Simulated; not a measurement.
**ZrB: biaxial against axial strain**

The task, for ZrB: map the energy over biaxial and axial strain.

Method: DFT PBE, scalar-relativistic, plane waves, PAW.

## Step 1: The structure to begin with

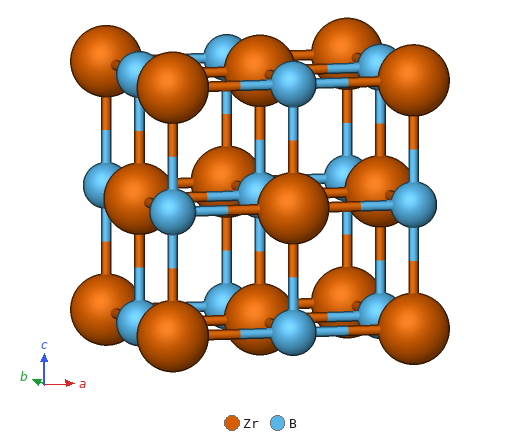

Start, viewed slightly off an axis; zirconium orange, boron blue. Atoms on the faces are drawn again on the opposite ones. The cell drawn here is the conventional one.

As a file:

```
CELL_PARAMETERS angstrom
0.00000 2.32500 2.32500
2.32500 0.00000 2.32500
2.32500 2.32500 0.00000
ATOMIC_POSITIONS crystal
Zr 0.00000 0.00000 0.00000
B 0.50000 0.50000 0.50000
```

The cell is taken as given, not relaxed at this level.

## Step 2: Zero of energy

The reference gives a free energy of -4340.1250 eV, pressure 34.83 GPa, largest force 0.000 eV/Å and gap on the mesh none (metal). It was computed beforehand with the settings of the runs below.

## Step 3: The scan: biaxial against axial strain

The cell is strained by p along both x and y and by q along z, with fractional coordinates fixed.

## Step 4: Point p = -0.030, q = -0.030

input.yaml

```yaml
crystal:
  lattice:
    - [0.0, 2.25525, 2.25525]
    - [2.25525, 0.0, 2.25525]
    - [2.25525, 2.25525, 0.0]
  atoms:
    - { symbol: Zr, position: [0.0, 0.0, 0.0] }
    - { symbol: B, position: [0.5, 0.5, 0.5] }
basis:
  ecutwfc: 420
kpoints:
  mp_grid: { grid: [18, 18, 18] }
hamiltonian:
  xc: pbe
scf:
  occupations: { method: gaussian, width: 0.15 }
output:
  forces: true
  stress: true
  eigenvalues: true
```

On the command line:

```console
> dft run input.yaml --threads 1 --pin off --max-ram 2560MiB --backend cpu --events-out ev --progress --plain --runs-dir out
```

The log of the run, shortened:

```text
Warning: RAYON_NUM_THREADS=1 ignored (pool sized by the plan → 1); use --threads N
[...]
Pseudopotentials: kind: paw
Pseudopotential: Zr, paw, valence charge 12, recommended cutoff 420 eV (normal), Zr.paw
Pseudopotential: B, paw, valence charge 3, recommended cutoff 420 eV (normal), B.paw
Functional definition: PBE
[...]
Crystal: 2 atoms, lattice volume = 22.941 Å³
Basis set: ecut = 420 eV, 459 PW (Γ), exchange–correlation on 48×48×48 points (8 copies of the dense FFT grid, shifted against one another)
Bands: 12, of which v1, the nominal top of the filled ones, is band 8 counted from 1 (7 counted from 0)
Symmetry: 48 space group operations
Space group: Fm-3m (ITA 225), of the structure as read, at distance tolerance 2.8e-5 Å
[...]
SCF converged after 6 iterations
Free energy (F): -4339.455302 eV
[...]
E sigma→0 (E₀):  -4339.449200 eV
Entropy (-TS):   -0.012203 eV (-6.102 meV/atom)
Fermi energy:    16.089124 eV
[...]
--- Forces (eV/Å), atoms counted from 1 ---
  atom   1  Zr    -0.00000000     0.00000000    -0.00000000
  atom   2  B      0.00000000    -0.00000000     0.00000000
[...]
--- Stress (GPa, compression-positive) ---
       64.607932       0.000000      -0.000000
       -0.000000      64.607932      -0.000000
        0.000000      -0.000000      64.607932
  P = ⅓ Tr σ = 64.6079 GPa (646.079 kbar)
--- Band table (eV; the first three rows and the last of 195) ---
  k-point 0: bands = ["-30.3022", "-7.9589", "-7.9589", "-7.9589", "7.6634", "18.0889", "18.0889", "18.0889", "20.1188", "20.1188", "20.1326", "20.1326"]
[...]
```

It took 3.1 s on 1 thread of Arm Neoverse V1, shared host; peak memory 0.33 GiB.

## Step 5: p = -0.030, q = 0.000

input.yaml, as its differences from that of step 4:

```diff
@@ -2,4 +2,4 @@
   lattice:
-    - [0.0, 2.25525, 2.25525]
-    - [2.25525, 0.0, 2.25525]
+    - [0.0, 2.25525, 2.325]
+    - [2.25525, 0.0, 2.325]
     - [2.25525, 2.25525, 0.0]
```

On the command line:

```console
> dft run input.yaml --threads 1 --pin off --max-ram 2560MiB --backend cpu --events-out ev --progress --plain --runs-dir out
```

The log of the run, shortened:

```text
Warning: RAYON_NUM_THREADS=1 ignored (pool sized by the plan → 1); use --threads N
[...]
[... 4 set-up lines as earlier in the session ...]
[...]
Crystal: 2 atoms, lattice volume = 23.651 Å³
[...]
  atom   1  Zr    -0.00000000    -0.00000000     0.00000000
  atom   2  B      0.00000000     0.00000000    -0.00000000
[...]
--- Stress (GPa, compression-positive) ---
       59.736310       0.000000       0.000000
        0.000000      59.736310       0.000000
        0.000000       0.000000      42.499097
  P = ⅓ Tr σ = 53.9906 GPa (539.906 kbar)
--- Band table (eV; the first three rows and the last of 480) ---
  k-point 0: bands = ["-30.9462", "-8.6471", "-8.6471", "-8.6207", "7.1681", "17.2910", "17.6742", "17.6742", "19.2725", "19.3551", "19.6273", "19.6273"]
[...]
```

Run time: 7 s. Hardware: 1 thread of Arm Neoverse V1, shared host; peak memory 0.41 GiB.

## Step 6: p = -0.030, q = 0.030

input.yaml, as its differences from that of step 5:

```diff
@@ -2,4 +2,4 @@
   lattice:
-    - [0.0, 2.25525, 2.325]
-    - [2.25525, 0.0, 2.325]
+    - [0.0, 2.25525, 2.39475]
+    - [2.25525, 0.0, 2.39475]
     - [2.25525, 2.25525, 0.0]
```

On the command line:

```console
> dft run input.yaml --threads 1 --pin off --max-ram 2560MiB --backend cpu --events-out ev --progress --plain --runs-dir out
```

The log of the run, shortened:

```text
[...]
SCF converged after 6 iterations
Free energy (F): -4339.837665 eV
[...]
E sigma→0 (E₀):  -4339.831469 eV
Entropy (-TS):   -0.012393 eV (-6.197 meV/atom)
Fermi energy:    15.087770 eV
[...]
--- Forces (eV/Å), atoms counted from 1 ---
  atom   1  Zr    -0.00000000     0.00000000    -0.00000000
  atom   2  B      0.00000000    -0.00000000     0.00000000
[...]
--- Stress (GPa, compression-positive) ---
       55.485841       0.000000       0.000000
        0.000000      55.485841       0.000000
        0.000000       0.000000      24.251262
  P = ⅓ Tr σ = 45.0743 GPa (450.743 kbar)
--- Band table (eV; the first three rows and the last of 480) ---
  k-point 0: bands = ["-31.5618", "-9.2948", "-9.2948", "-9.2665", "6.7097", "16.5497", "17.2821", "17.2821", "18.4260", "18.6536", "19.1342", "19.1342"]
[...]
```

Wall time 7.2 s (1 thread of Arm Neoverse V1, shared host); peak memory 0.41 GiB.

## Step 7: At p = 0.000, q = -0.030

input.yaml, as its differences from that of step 6:

```diff
@@ -2,5 +2,5 @@
   lattice:
-    - [0.0, 2.25525, 2.39475]
-    - [2.25525, 0.0, 2.39475]
-    - [2.25525, 2.25525, 0.0]
+    - [0.0, 2.325, 2.25525]
+    - [2.325, 0.0, 2.25525]
+    - [2.325, 2.325, 0.0]
   atoms:
```

On the command line:

```console
> dft run input.yaml --threads 1 --pin off --max-ram 2560MiB --backend cpu --events-out ev --progress --plain --runs-dir out
```

The log of the run, shortened:

```text
[...]
SCF converged after 6 iterations
Free energy (F): -4339.914974 eV
[...]
E sigma→0 (E₀):  -4339.908631 eV
Entropy (-TS):   -0.012685 eV (-6.342 meV/atom)
Fermi energy:    15.058369 eV
[...]
--- Forces (eV/Å), atoms counted from 1 ---
  atom   1  Zr    -0.00000000    -0.00000000    -0.00000000
  atom   2  B      0.00000000    -0.00000000    -0.00000000
[...]
--- Stress (GPa, compression-positive) ---
       38.683276       0.000000       0.000000
        0.000000      38.683276       0.000000
        0.000000       0.000000      54.819051
  P = ⅓ Tr σ = 44.0619 GPa (440.619 kbar)
--- Band table (eV; the first three rows and the last of 480) ---
  k-point 0: bands = ["-31.5801", "-9.3240", "-9.2913", "-9.2913", "6.6918", "16.8896", "16.8896", "17.2547", "18.6907", "18.8614", "18.8614", "19.0054"]
[...]
```

It took 6.9 s on 1 thread of Arm Neoverse V1, shared host; peak memory 0.41 GiB.

## Step 8: At p = 0.000, q = 0.030

input.yaml, as its differences from that of step 7:

```diff
@@ -2,4 +2,4 @@
   lattice:
-    - [0.0, 2.325, 2.25525]
-    - [2.325, 0.0, 2.25525]
+    - [0.0, 2.325, 2.39475]
+    - [2.325, 0.0, 2.39475]
     - [2.325, 2.325, 0.0]
@@ -20 +20,5 @@
   eigenvalues: true
+  write_density: true
+  write_potential: true
+  elf: true
+  volumetric_format: npy
```

On the command line:

```console
> dft run input.yaml --threads 1 --pin off --max-ram 2560MiB --backend cpu --events-out ev --progress --plain --runs-dir out
```

The log of the run, shortened:

```text
[...]
SCF converged after 6 iterations
Free energy (F): -4340.248421 eV
[...]
E sigma→0 (E₀):  -4340.242269 eV
Entropy (-TS):   -0.012305 eV (-6.152 meV/atom)
Fermi energy:    14.090419 eV
[...]
--- Forces (eV/Å), atoms counted from 1 ---
  atom   1  Zr    -0.00000000     0.00000000     0.00000000
  atom   2  B      0.00000000     0.00000000     0.00000000
[...]
--- Stress (GPa, compression-positive) ---
       31.517946       0.000000       0.000000
        0.000000      31.517946      -0.000000
        0.000000       0.000000      18.222521
  P = ⅓ Tr σ = 27.0861 GPa (270.861 kbar)
--- Band table (eV; the first three rows and the last of 480) ---
  k-point 0: bands = ["-32.8000", "-10.5717", "-10.5717", "-10.5633", "5.8099", "15.7666", "16.1001", "16.1001", "17.5011", "17.6995", "17.8424", "17.9065"]
[...]
```

Run time: 11 s. Hardware: 1 thread of Arm Neoverse V1, shared host; peak memory 0.42 GiB.

Axes a, b and c in the maps are those of this run's conventional cell (a, b, c = 3.288, 3.288, 4.790 Å).

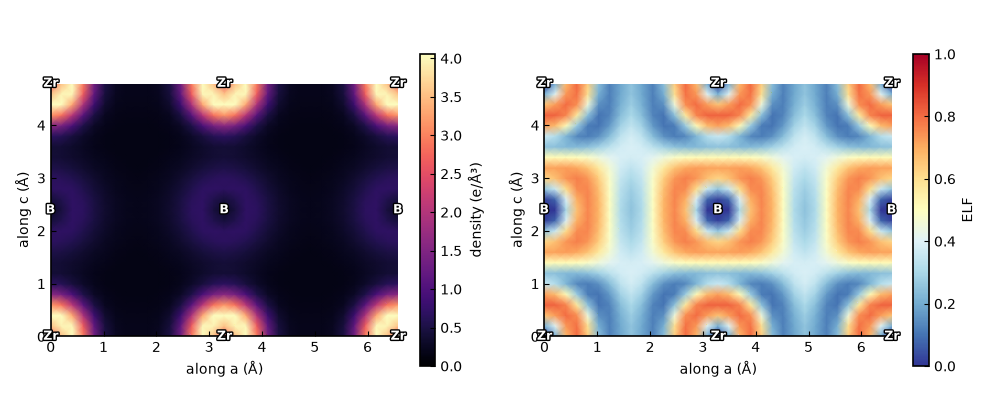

Density (left) and ELF (right) in a lattice plane of the grid's cell (edges 3.29 and 4.79 Å, at 0.000 of the third edge), which holds Zr and B. Only atoms in the plane are labelled. Both are smooth fields of the valence electrons: close to the nuclei they are not physical.

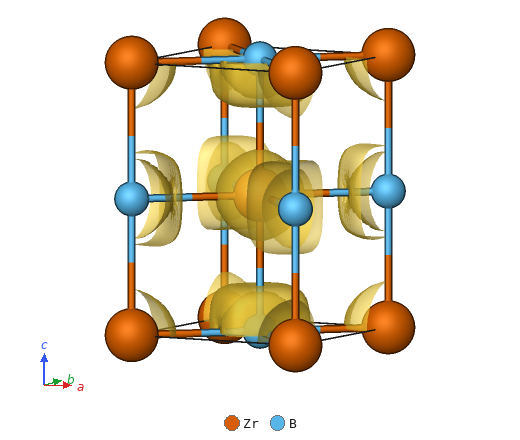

Surface of ELF = 0.71, drawn in one cell.

The highest ELF values outside the cores: 0.77 beside B, off the lines to its neighbours, 0.9 Å from B.

## Step 9: At p = 0.030, q = -0.030

input.yaml, as its differences from that of step 8:

```diff
@@ -2,5 +2,5 @@
   lattice:
-    - [0.0, 2.325, 2.39475]
-    - [2.325, 0.0, 2.39475]
-    - [2.325, 2.325, 0.0]
+    - [0.0, 2.39475, 2.25525]
+    - [2.39475, 0.0, 2.25525]
+    - [2.39475, 2.39475, 0.0]
   atoms:
```

On the command line:

```console
> dft run input.yaml --threads 1 --pin off --max-ram 2560MiB --backend cpu --events-out ev --progress --plain --runs-dir out
```

The log of the run, shortened:

```text
[...]
SCF converged after 6 iterations
Free energy (F): -4340.176575 eV
[...]
E sigma→0 (E₀):  -4340.169784 eV
Entropy (-TS):   -0.013582 eV (-6.791 meV/atom)
Fermi energy:    14.123033 eV
[...]
--- Forces (eV/Å), atoms counted from 1 ---
  atom   1  Zr     0.00000000     0.00000000     0.00000000
  atom   2  B      0.00000000     0.00000000     0.00000000
[...]
--- Stress (GPa, compression-positive) ---
       18.839062       0.000000       0.000000
        0.000000      18.839062       0.000000
        0.000000       0.000000      46.027060
  P = ⅓ Tr σ = 27.9017 GPa (279.017 kbar)
--- Band table (eV; the first three rows and the last of 480) ---
  k-point 0: bands = ["-32.7821", "-10.5875", "-10.5365", "-10.5365", "5.8265", "15.7931", "15.7931", "16.4585", "17.3800", "17.7034", "17.7034", "17.8894"]
[...]
```

Wall time 11 s (1 thread of Arm Neoverse V1, shared host); peak memory 0.42 GiB.

The maps below are laid out on this run's own conventional cell (a, b, c = 3.387, 3.387, 4.511 Å).

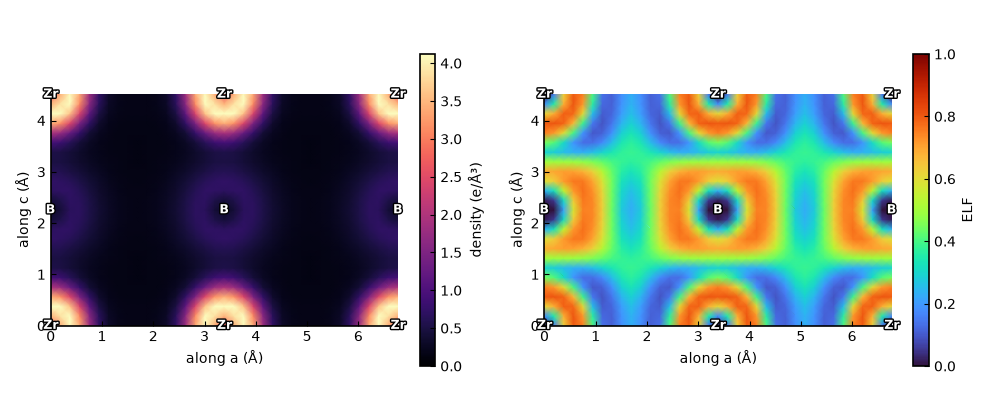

Density (left) and ELF (right) in a lattice plane of the grid's cell (edges 3.39 and 4.51 Å, at 0.000 of the third edge), which holds Zr and B. Only atoms in the plane are labelled. Both are smooth fields of the valence electrons: close to the nuclei they are not physical.

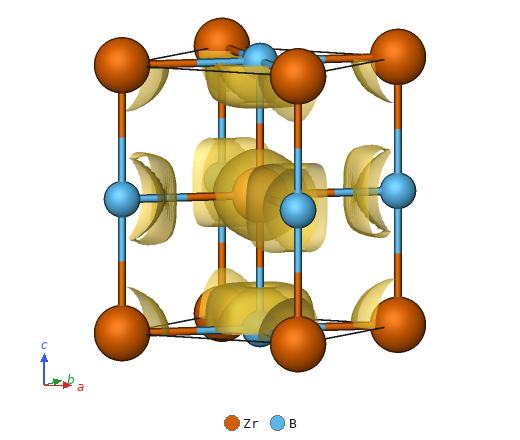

Surface of ELF = 0.71, drawn in one cell.

Maxima of ELF outside the ion cores: 0.77 beside B, off the lines to its neighbours, 0.8 Å from B.

## Step 10: Point p = 0.030, q = 0.000

input.yaml, as its differences from that of step 9:

```diff
@@ -2,4 +2,4 @@
   lattice:
-    - [0.0, 2.39475, 2.25525]
-    - [2.39475, 0.0, 2.25525]
+    - [0.0, 2.39475, 2.325]
+    - [2.39475, 0.0, 2.325]
     - [2.39475, 2.39475, 0.0]
@@ -20,5 +20 @@
   eigenvalues: true
-  write_density: true
-  write_potential: true
-  elf: true
-  volumetric_format: npy
```

On the command line:

```console
> dft run input.yaml --threads 1 --pin off --max-ram 2560MiB --backend cpu --events-out ev --progress --plain --runs-dir out
```

The log of the run, shortened:

```text
[...]
SCF converged after 6 iterations
Free energy (F): -4340.361341 eV
[...]
E sigma→0 (E₀):  -4340.354984 eV
Entropy (-TS):   -0.012714 eV (-6.357 meV/atom)
Fermi energy:    13.635731 eV
[...]
--- Forces (eV/Å), atoms counted from 1 ---
  atom   1  Zr    -0.00000000     0.00000000     0.00000000
  atom   2  B      0.00000000     0.00000000    -0.00000000
[...]
--- Stress (GPa, compression-positive) ---
       15.658539       0.000000       0.000000
        0.000000      15.658539       0.000000
        0.000000       0.000000      28.203247
  P = ⅓ Tr σ = 19.8401 GPa (198.401 kbar)
--- Band table (eV; the first three rows and the last of 480) ---
  k-point 0: bands = ["-33.3870", "-11.1825", "-11.1698", "-11.1698", "5.4018", "15.3950", "15.3950", "15.7125", "16.9717", "17.2400", "17.2400", "17.2457"]
[...]
```

Run time: 7.9 s. Hardware: 1 thread of Arm Neoverse V1, shared host; peak memory 0.41 GiB.

## Step 11: p = 0.030, q = 0.030

input.yaml, as its differences from that of step 10:

```diff
@@ -2,4 +2,4 @@
   lattice:
-    - [0.0, 2.39475, 2.325]
-    - [2.39475, 0.0, 2.325]
+    - [0.0, 2.39475, 2.39475]
+    - [2.39475, 0.0, 2.39475]
     - [2.39475, 2.39475, 0.0]
```

On the command line:

```console
> dft run input.yaml --threads 1 --pin off --max-ram 2560MiB --backend cpu --events-out ev --progress --plain --runs-dir out
```

The log of the run, shortened:

```text
Warning: RAYON_NUM_THREADS=1 ignored (pool sized by the plan → 1); use --threads N
[...]
[... 4 set-up lines as earlier in the session ...]
[...]
Crystal: 2 atoms, lattice volume = 27.467 Å³
[...]
  atom   1  Zr    -0.00000000     0.00000000    -0.00000000
  atom   2  B      0.00000000     0.00000000     0.00000000
[...]
--- Stress (GPa, compression-positive) ---
       13.068636      -0.000000       0.000000
       -0.000000      13.068636      -0.000000
       -0.000000      -0.000000      13.068636
  P = ⅓ Tr σ = 13.0686 GPa (130.686 kbar)
--- Band table (eV; the first three rows and the last of 195) ---
  k-point 0: bands = ["-33.9646", "-11.7660", "-11.7660", "-11.7660", "5.0088", "15.0194", "15.0194", "15.0194", "16.5748", "16.5748", "16.7889", "16.7889"]
[...]
```

Run time: 3.4 s. Hardware: 1 thread of Arm Neoverse V1, shared host; peak memory 0.34 GiB.

## Step 12: Point p = -0.030, q = -0.015

input.yaml, as its differences from that of step 11:

```diff
@@ -2,5 +2,5 @@
   lattice:
-    - [0.0, 2.39475, 2.39475]
-    - [2.39475, 0.0, 2.39475]
-    - [2.39475, 2.39475, 0.0]
+    - [0.0, 2.25525, 2.290125]
+    - [2.25525, 0.0, 2.290125]
+    - [2.25525, 2.25525, 0.0]
   atoms:
```

On the command line:

```console
> dft run input.yaml --threads 1 --pin off --max-ram 2560MiB --backend cpu --events-out ev --progress --plain --runs-dir out
```

The log of the run, shortened:

```text
[...]
SCF converged after 6 iterations
Free energy (F): -4339.585630 eV
[...]
E sigma→0 (E₀):  -4339.579520 eV
Entropy (-TS):   -0.012220 eV (-6.110 meV/atom)
Fermi energy:    15.822448 eV
[...]
--- Forces (eV/Å), atoms counted from 1 ---
  atom   1  Zr    -0.00000000    -0.00000000    -0.00000000
  atom   2  B      0.00000000     0.00000000     0.00000000
[...]
--- Stress (GPa, compression-positive) ---
       62.082124       0.000000       0.000000
        0.000000      62.082124       0.000000
        0.000000       0.000000      53.177980
  P = ⅓ Tr σ = 59.1141 GPa (591.141 kbar)
--- Band table (eV; the first three rows and the last of 480) ---
  k-point 0: bands = ["-30.6278", "-8.3085", "-8.3085", "-8.2913", "7.4108", "17.6823", "17.8786", "17.8786", "19.6969", "19.7333", "19.8786", "19.8786"]
[...]
```

It took 7.1 s on 1 thread of Arm Neoverse V1, shared host; peak memory 0.41 GiB.

## Step 13: Point p = -0.030, q = 0.015

input.yaml, as its differences from that of step 12:

```diff
@@ -2,4 +2,4 @@
   lattice:
-    - [0.0, 2.25525, 2.290125]
-    - [2.25525, 0.0, 2.290125]
+    - [0.0, 2.25525, 2.359875]
+    - [2.25525, 0.0, 2.359875]
     - [2.25525, 2.25525, 0.0]
```

On the command line:

```console
> dft run input.yaml --threads 1 --pin off --max-ram 2560MiB --backend cpu --events-out ev --progress --plain --runs-dir out
```

The log of the run, shortened:

```text
Warning: RAYON_NUM_THREADS=1 ignored (pool sized by the plan → 1); use --threads N
[...]
[... 4 set-up lines as earlier in the session ...]
[...]
Crystal: 2 atoms, lattice volume = 24.005 Å³
[...]
  atom   1  Zr    -0.00000000     0.00000000     0.00000000
  atom   2  B      0.00000000    -0.00000000    -0.00000000
[...]
--- Stress (GPa, compression-positive) ---
       57.543944       0.000000       0.000000
        0.000000      57.543944      -0.000000
       -0.000000      -0.000000      32.867480
  P = ⅓ Tr σ = 49.3185 GPa (493.185 kbar)
--- Band table (eV; the first three rows and the last of 480) ---
  k-point 0: bands = ["-31.2576", "-8.9759", "-8.9759", "-8.9460", "6.9346", "16.9137", "17.4754", "17.4754", "18.8483", "18.9962", "19.3795", "19.3795"]
[...]
```

Wall time 6.9 s (1 thread of Arm Neoverse V1, shared host); peak memory 0.41 GiB.

## Step 14: p = -0.015, q = -0.030

input.yaml, as its differences from that of step 13:

```diff
@@ -2,5 +2,5 @@
   lattice:
-    - [0.0, 2.25525, 2.359875]
-    - [2.25525, 0.0, 2.359875]
-    - [2.25525, 2.25525, 0.0]
+    - [0.0, 2.290125, 2.25525]
+    - [2.290125, 0.0, 2.25525]
+    - [2.290125, 2.290125, 0.0]
   atoms:
```

On the command line:

```console
> dft run input.yaml --threads 1 --pin off --max-ram 2560MiB --backend cpu --events-out ev --progress --plain --runs-dir out
```

The log of the run, shortened:

```text
[...]
SCF converged after 6 iterations
Free energy (F): -4339.712614 eV
[...]
E sigma→0 (E₀):  -4339.706486 eV
Entropy (-TS):   -0.012256 eV (-6.128 meV/atom)
Fermi energy:    15.557876 eV
[...]
--- Forces (eV/Å), atoms counted from 1 ---
  atom   1  Zr    -0.00000000     0.00000000    -0.00000000
  atom   2  B      0.00000000     0.00000000     0.00000000
[...]
--- Stress (GPa, compression-positive) ---
       50.936518       0.000000       0.000000
        0.000000      50.936518       0.000000
        0.000000       0.000000      59.548881
  P = ⅓ Tr σ = 53.8073 GPa (538.073 kbar)
--- Band table (eV; the first three rows and the last of 480) ---
  k-point 0: bands = ["-30.9509", "-8.6552", "-8.6363", "-8.6363", "7.1631", "17.4754", "17.4754", "17.6670", "19.3894", "19.4822", "19.4822", "19.5624"]
[...]
```

It took 7 s on 1 thread of Arm Neoverse V1, shared host; peak memory 0.41 GiB.

## Step 15: p = -0.015, q = 0.000

input.yaml, as its differences from that of step 14:

```diff
@@ -2,4 +2,4 @@
   lattice:
-    - [0.0, 2.290125, 2.25525]
-    - [2.290125, 0.0, 2.25525]
+    - [0.0, 2.290125, 2.325]
+    - [2.290125, 0.0, 2.325]
     - [2.290125, 2.290125, 0.0]
```

On the command line:

```console
> dft run input.yaml --threads 1 --pin off --max-ram 2560MiB --backend cpu --events-out ev --progress --plain --runs-dir out
```

The log of the run, shortened:

```text
[...]
SCF converged after 6 iterations
Free energy (F): -4339.935490 eV
[...]
E sigma→0 (E₀):  -4339.929396 eV
Entropy (-TS):   -0.012189 eV (-6.095 meV/atom)
Fermi energy:    15.046052 eV
[...]
--- Forces (eV/Å), atoms counted from 1 ---
  atom   1  Zr    -0.00000000     0.00000000    -0.00000000
  atom   2  B      0.00000000    -0.00000000     0.00000000
[...]
--- Stress (GPa, compression-positive) ---
       46.609764       0.000000       0.000000
        0.000000      46.609764       0.000000
        0.000000       0.000000      38.512229
  P = ⅓ Tr σ = 43.9106 GPa (439.106 kbar)
--- Band table (eV; the first three rows and the last of 480) ---
  k-point 0: bands = ["-31.5849", "-9.3101", "-9.3101", "-9.2991", "6.6870", "16.8825", "17.0649", "17.0649", "18.7669", "18.8610", "18.9476", "18.9879"]
[...]
```

Wall time 6.9 s (1 thread of Arm Neoverse V1, shared host); peak memory 0.41 GiB.

(Part 1 of 2 ends here.)
